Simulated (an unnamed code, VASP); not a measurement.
# CuI (Marshite): VASP beside the unnamed code

Aim: how closely do two programs agree when they are given the same cell, functional and k mesh? The cell comes out of the VASP series on this material, whose earlier steps may have relaxed, scaled or displaced it; both programs get it as it stands.

Program: the unnamed code. Level of theory: plane waves, with VASP 6.6.1 beside it; relaxation of cell and atoms at LDA, DFT+U. Results are calculated unless marked as measured.

### 1. Set-up

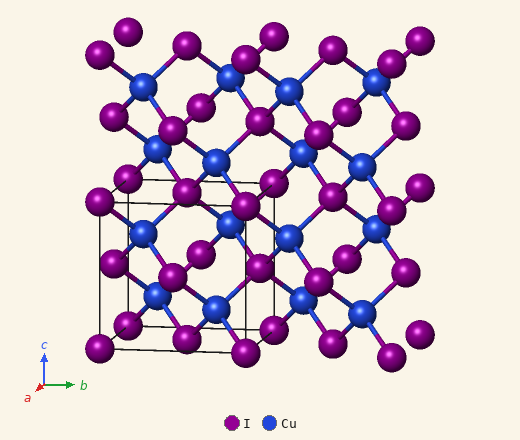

The cell as given, slightly off an axis (iodine purple, copper blue). 1×2×2 cells are drawn. This picture shows the conventional cell, with its axes. Bonds to atoms that aren't drawn are left out. Some periodic images of atoms are drawn too.

### 2. VASP: relaxation of cell and atoms, LDA, DFT+U

The relaxed volume is the usual yardstick between codes: its relative difference is about their pressure difference at one cell divided by the bulk modulus.

Lines of VASP's logs that name or quote its potential files are left out.

INCAR

```
SYSTEM = CuI
PREC = Accurate
ENCUT = 450
EDIFF = 1E-06
NELM = 100
ISMEAR = 0
SIGMA = 0.03
LREAL = .FALSE.
ALGO = Normal
GGA = CA
NBANDS = 15
LDAU = .TRUE.
LDAUTYPE = 2
LDAUL = -1 2
LDAUU = 0 7
LDAUJ = 0 0
LDAUPRINT = 1
LASPH = .TRUE.
LMAXMIX = 4
LORBIT = 11
LWAVE = .FALSE.
LCHARG = .FALSE.
KPAR = 2
IBRION = 2
NSW = 50
ISIF = 3
EDIFFG = -0.01
```

POSCAR

```
CuI
1.0
    0.0000000000      2.9381601582      2.9381601582
    2.9381601582      0.0000000000      2.9381601582
    2.9381601582      2.9381601582      0.0000000000
I Cu
1 1
Direct
    0.0000000000      0.0000000000      0.0000000000
    0.7500000000      0.7500000000      0.7500000000
```

KPOINTS

```
Automatic mesh
0
Gamma
6 6 6
0 0 0
```

PAW data sets: I and Cu (LDA family, release 64).

Command:

```bash
mpirun -np 2 vasp_std
```

Numbers of over 12 decimals in the logs are rounded to 6 here.

The log of the run:

```text
[banner, memory and clock lines left out]
running    2 mpi-ranks, on    1 nodes
 distrk:  each k-point on    1 cores,    2 groups
 distr:  one band on    1 cores,    1 groups

 POSCAR found type information on POSCAR I Cu
 POSCAR found :  2 types and       2 ions
 LDA part: xc-table for (Slater(with rela. corr.)+CA(PZ))
 , standard interpolation
 POSCAR, INCAR and KPOINTS ok, starting setup
 FFT: planning ... GRIDC
 FFT: planning ... GRID_SOFT
 FFT: planning ... GRID
 WAVECAR not read
 entering main loop
       N       E                     dE             d eps       ncg     rms          rms(c)
DAV:   1     0.952488624947E+02    0.95249E+02   -0.71066E+03   480   0.120E+03
DAV:   2     0.110503375603E+01   -0.94144E+02   -0.88610E+02   501   0.237E+02
DAV:   3    -0.509893244786E+01   -0.62040E+01   -0.61592E+01   642   0.684E+01
DAV:   4    -0.524517612672E+01   -0.14624E+00   -0.14621E+00   586   0.104E+01
DAV:   5    -0.525175336458E+01   -0.65772E-02   -0.65772E-02   703   0.232E+00    0.453E+00
DAV:   6    -0.521219269572E+01    0.39561E-01   -0.11688E-01   627   0.121E+01    0.257E+00
DAV:   7    -0.519936409756E+01    0.12829E-01   -0.59467E-02   620   0.869E+00    0.121E+00
DAV:   8    -0.519495423682E+01    0.44099E-02   -0.20966E-02   634   0.454E+00    0.184E-01
DAV:   9    -0.519509106671E+01   -0.13683E-03   -0.17552E-03   613   0.298E-01    0.122E-01
DAV:  10    -0.519508703410E+01    0.40326E-05   -0.77672E-05   586   0.907E-02    0.359E-02
DAV:  11    -0.519509117895E+01   -0.41448E-05   -0.61940E-06   760   0.388E-02    0.106E-02
DAV:  12    -0.519509113850E+01    0.40450E-07   -0.24311E-06   473   0.250E-02
   1 F= -.51950911E+01 E0= -.51950911E+01  d E =-.519509E+01
 curvature:   0.00 expect dE= 0.000E+00 dE for cont linesearch  0.000E+00
 trial: gam= 0.00000 g(F)=  0.399E-47 g(S)=  0.270E-04 ort = 0.000E+00 (trialstep = 0.100E+01)
 search vector abs. value=  0.270E-04
 reached required accuracy - stopping structural energy minimisation
```

Hardware: 2 MPI ranks of AMD EPYC 7R43 (Zen 3), shared host.

Parts of OUTCAR (step 2):

```text
ion  position               nearest neighbor table
   1  0.000  0.000  0.000-   2 2.54   2 2.54   2 2.54   2 2.54
   2  0.750  0.750  0.750-   1 2.54   1 2.54   1 2.54   1 2.54

  LATTYP: Found a face centered cubic cell.
 ALAT       =     5.8763203164

 Subroutine GETGRP returns: Found 24 space group operations
 (whereof 24 operations were pure point group operations)

The static configuration has the point symmetry T_d .

 Found     16 irreducible k-points:

   k-points           NKPTS =     16   k-points in BZ     NKDIM =     16   number of bands    NBANDS=     15

   dimension x,y,z NGX =    30 NGY =   30 NGZ =   30
   dimension x,y,z NGXF=    60 NGYF=   60 NGZF=   60

   ENCUT  =  450.0 eV  33.07 Ry    5.75 a.u.   7.19  7.19  7.19*2*pi/ulx,y,z

   NELECT =      18.0000    total number of electrons

 k-points in reciprocal lattice and weights: Automatic mesh
   0.00000000  0.00000000  0.00000000       0.005
   0.16666667  0.00000000  0.00000000       0.037
   0.33333333  0.00000000  0.00000000       0.037
   0.50000000  0.00000000  0.00000000       0.019
   0.16666667  0.16666667  0.00000000       0.028
   0.33333333  0.16666667  0.00000000       0.111
   0.50000000  0.16666667  0.00000000       0.111
  -0.33333333  0.16666667  0.00000000       0.111
  -0.16666667  0.16666667  0.00000000       0.056
[...]
-0.33333333  0.33333333  0.16666667       0.111
  -0.33333333  0.50000000  0.16666667       0.056

atom =   2  type =  2  l = 2

 onsite density matrix

spin component  1

  0.9592 -0.0000  0.0000  0.0000 -0.0000
 -0.0000  0.9592 -0.0000 -0.0000  0.0000
  0.0000 -0.0000  0.9516  0.0000 -0.0000
  0.0000 -0.0000  0.0000  0.9592  0.0000
 -0.0000  0.0000 -0.0000  0.0000  0.9516

spin component  2

 occupancies and eigenvectors

  o =  0.9516  v =  0.0000 -0.0000  0.9174 -0.0000 -0.3980  0.0000  0.0000  0.0000  0.0000  0.0000      0.0000  0.0000  0.0000  0.0000  0.0000  0.0000  0.0000  0.0000  0.0000  0.0000
  o =  0.9516  v =  0.0000  0.0000  0.0000  0.0000  0.0000  0.0000 -0.0000  0.9174 -0.0000 -0.3980      0.0000  0.0000  0.0000  0.0000  0.0000  0.0000  0.0000  0.0000  0.0000  0.0000
  o =  0.9516  v =  0.0000 -0.0000  0.3980  0.0000  0.9174  0.0000  0.0000  0.0000  0.0000  0.0000      0.0000  0.0000  0.0000  0.0000  0.0000  0.0000  0.0000  0.0000  0.0000  0.0000
  o =  0.9516  v =  0.0000  0.0000  0.0000  0.0000  0.0000  0.0000 -0.0000  0.3980  0.0000  0.9174      0.0000  0.0000  0.0000  0.0000  0.0000  0.0000  0.0000  0.0000  0.0000  0.0000
  o =  0.9592  v =  0.0000  0.0000  0.0000  0.0000  0.0000  0.0000 -0.3646 -0.0000 -0.9312  0.0000      0.0000  0.0000  0.0000  0.0000  0.0000  0.0000  0.0000  0.0000  0.0000  0.0000
  o =  0.9592  v =  0.0000 -0.3646 -0.0000 -0.9312  0.0000  0.0000  0.0000  0.0000  0.0000  0.0000      0.0000  0.0000  0.0000  0.0000  0.0000  0.0000  0.0000  0.0000  0.0000  0.0000
  o =  0.9592  v =  0.0000  0.0000  0.0000  0.0000  0.0000  0.0000  0.9312  0.0000 -0.3646  0.0000      0.0000  0.0000  0.0000  0.0000  0.0000  0.0000  0.0000  0.0000  0.0000  0.0000
  o =  0.9592  v =  0.0000  0.9312  0.0000 -0.3646  0.0000  0.0000  0.0000  0.0000  0.0000  0.0000      0.0000  0.0000  0.0000  0.0000  0.0000  0.0000  0.0000  0.0000  0.0000  0.0000
  o =  0.9592  v =  1.0000  0.0000  0.0000  0.0000  0.0000  0.0000  0.0000  0.0000  0.0000  0.0000      0.0000  0.0000  0.0000  0.0000  0.0000  0.0000  0.0000  0.0000  0.0000  0.0000
  o =  0.9592  v =  0.0000  0.0000  0.0000  0.0000  0.0000  1.0000  0.0000  0.0000  0.0000  0.0000      0.0000  0.0000  0.0000  0.0000  0.0000  0.0000  0.0000  0.0000  0.0000  0.0000

 average (electrostatic) potential at core
       1 -92.1562       2 -64.8359

 E-fermi :   4.5826

 k-point     1 :       0.0000    0.0000    0.0000
  band No.  band energies     occupation
    ...
      5       1.0554      2.00000
      6       1.0554      2.00000
      7       4.4554      2.00000
      8       4.4554      2.00000
      9       4.4554      2.00000
     10       6.6326      0.00000
     11      10.1423      0.00000
     12      10.1423      0.00000
     13      10.1423      0.00000
     14      13.4756      0.00000
    ...

 k-point     2 :       0.1667    0.0000    0.0000
  band No.  band energies     occupation
    ...
      5       1.0466      2.00000
      6       1.0466      2.00000
      7       3.1120      2.00000
      8       4.2087      2.00000
      9       4.2087      2.00000
     10       7.5844      0.00000
     11      10.1584      0.00000
     12      10.5135      0.00000
     13      10.5135      0.00000
     14      13.8442      0.00000
    ...

 k-point     3 :       0.3333    0.0000    0.0000
  band No.  band energies     occupation
    ...
      5       1.0508      2.00000
      6       1.0508      2.00000
      7       1.6420      2.00000
      8       3.7717      2.00000
      9       3.7717      2.00000
     10       7.6203      0.00000
     11      10.6803      0.00000
     12      10.6803      0.00000
     13      11.8629      0.00000
     14      13.7878      0.00000
    ...

 k-point     4 :       0.5000    0.0000    0.0000
  band No.  band energies     occupation
    ...
      5       1.0680      2.00000
      6       1.0680      2.00000
      7       1.1335      2.00000
      8       3.5683      2.00000
      9       3.5683      2.00000
     10       7.4782      0.00000
     11      10.5434      0.00000
     12      10.5434      0.00000
     13      12.5193      0.00000
     14      14.6959      0.00000
    ...

 k-point     5 :       0.1667    0.1667    0.0000
  band No.  band energies     occupation
    ...
      5       1.0096      2.00000
      6       1.0734      2.00000
      7       3.2802      2.00000
      8       3.7957      2.00000
      9       3.7957      2.00000
     10       8.2050      0.00000
     11       9.0422      0.00000
     12      11.1807      0.00000
     13      11.1807      0.00000
     14      12.3399      0.00000
    ...

 k-point     6 :       0.3333    0.1667    0.0000
  band No.  band energies     occupation
    ...
      5       0.9970      2.00000
      6       1.0843      2.00000
      7       2.0506      2.00000
      8       3.3139      2.00000
      9       3.3339      2.00000
     10       8.4715      0.00000
     11       9.5160      0.00000
     12      10.9357      0.00000
     13      11.7365      0.00000
     14      13.6160      0.00000
    ...

  Total       -0.0193138     -0.0193138     -0.0193138     -0.0000000     -0.0000000      0.0000000
  in kB       -0.6099897     -0.6099897     -0.6099897     -0.0000000     -0.0000000      0.0000000
  external PRESSURE =      -0.6099897 kB  Pullay stress =       0.0000000 kB

  energy-cutoff  :      450.00
  volume of cell :       50.73
      direct lattice vectors                 reciprocal lattice vectors
     0.000000000  2.938160158  2.938160158    -0.170174522  0.170174522  0.170174522
     2.938160158  0.000000000  2.938160158     0.170174522 -0.170174522  0.170174522
     2.938160158  2.938160158  0.000000000     0.170174522  0.170174522 -0.170174522

 POSITION                                       TOTAL-FORCE (eV/Angst)
 -----------------------------------------------------------------------------------
      0.00000      0.00000      0.00000         0.000000     -0.000000     -0.000000
      4.40724      4.40724      4.40724        -0.000000      0.000000      0.000000
 -----------------------------------------------------------------------------------
    total drift:                               -0.000000     -0.000000     -0.000001

  FREE ENERGIE OF THE ION-ELECTRON SYSTEM (eV)
  ---------------------------------------------------
  free  energy   TOTEN  =        -5.1950911385 eV

  energy  without entropy=       -5.1950911385  energy(sigma->0) =       -5.19509114

 reached required accuracy - stopping structural energy minimisation

 total charge
# of ion       s       p       d       tot
------------------------------------------
    1        1.495   2.801   0.049   4.346
    2        0.341   0.303   9.537  10.181
--------------------------------------------------
tot          1.836   3.104   9.586  14.527
```

CONTCAR:

```
CuI
   1.00000000000000
     0.0000000000000000    2.9381601582000001    2.9381601582000001
     2.9381601582000001    0.0000000000000000    2.9381601582000001
     2.9381601582000001    2.9381601582000001    0.0000000000000000
  I               Cu
     1     1
Direct
     0.0000000000000000    0.0000000000000000    0.0000000000000000
     0.7500000000000000    0.7500000000000000    0.7500000000000000
```

(Continued in part 2 of 2.)

[Lines on the potential files, build, host, timing and source positions are cut from VASP's logs without a mark.]

[Logs are printed without paths, hosts, clocks, repeated set-up lines and the standing remarks that a program may print on its own settings, such as how far it seeks lower states.]

[Hosts, paths, dates, database ids (printed as entryN), source tags and the programs' standing remarks are cut or masked in the printed files.]
